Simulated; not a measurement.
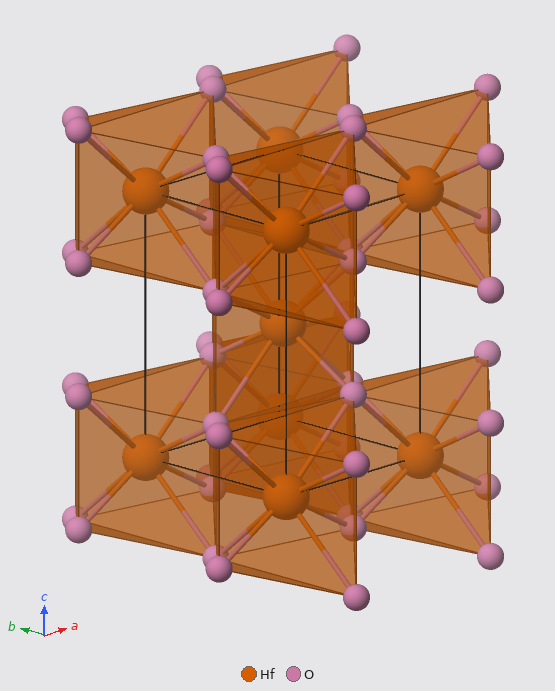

The figure gives a polyhedral picture of the atoms, viewed from a general direction. The conventional unit cell is drawn as a box. Some atoms of the next cells are drawn as well.

HfO2, space group P4_2/nmc (No. 137), a = 3.61 Å, b = 3.61 Å, c = 5.18 Å, α = 90.00°, β = 90.00°, γ = 90.00°.

Level of theory and settings: DFT, r2SCAN, plane waves, PAW, plane-wave cutoff 500 eV, k-grid 6×6×4, no spin polarisation.

Q: How large a gap does the method give, if there is one?

A: An insulator at this level, with a gap of 5.11 eV, indirect; the smallest direct gap is 5.19 eV.

Q: How large is ε∞?

A: ε∞ averages 4.7.

The cell started as a structure listed in the Materials Project. The cell was then strained or its atoms displaced on purpose. It went into a calculation with the program.

The run behind this (6 atoms in its input) took 46 s on one NVIDIA H100 GPU, with 2 threads of AMD EPYC 7R13 (Zen 3). The host was shared with other jobs. The program was a development build.
